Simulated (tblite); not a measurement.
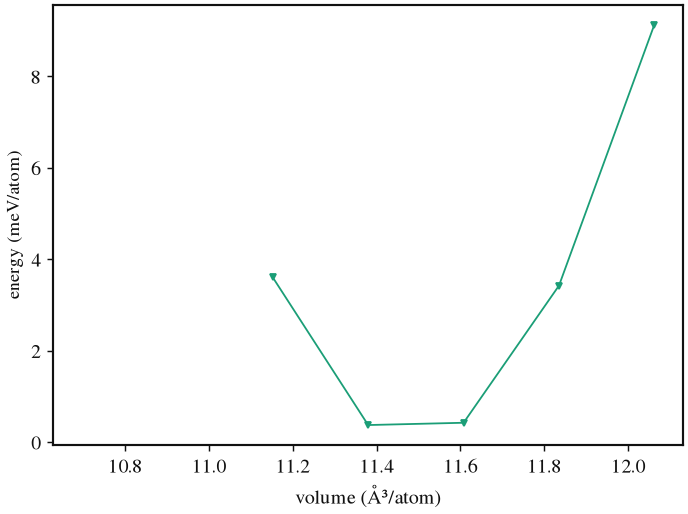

The figure shows the energy against volume for YbB₂, space group P6/mmm (No. 191).

Cell as given: a = 3.250 Å, b = 3.250 Å, c = 3.732 Å, α = 90.00°, β = 90.00°, γ = 120.00°; 3 atoms.

Calculation (tblite 0.8.0): tight-binding or semiempirical theory, collinear spins; energies at scaled volumes of the given cell, shape and fractions fixed, counted from the fit's minimum, third-order Birch-Murnaghan fit. Level: GFN1-xTB, collinear spin.

- k mesh: 1×1×1
- occupations: Fermi–Dirac
- smearing width: 0.05 eV
- potentials: the method's own minimal valence basis
- fixed cell moment: 1 μB
- program settings: supercell 3,3,2

The points at volume 10.70 Å³/atom and 10.92 Å³/atom are left out of the plot. What values does the calculation give there?

```csv
volume (Å³/atom),energy (meV/atom)
10.70,21.40
10.92,10.48
```

Limits of the calculation: gamma point supercell; shape and atomic fractions are frozen while scaling, which makes layered, chain and framework solids too stiff.

Time and hardware: 8 timed runs behind this took 3.6 to 28 s of wall time each (median 4 s), on one thread of Arm Neoverse V2. The hosts were shared, so the times are rough.
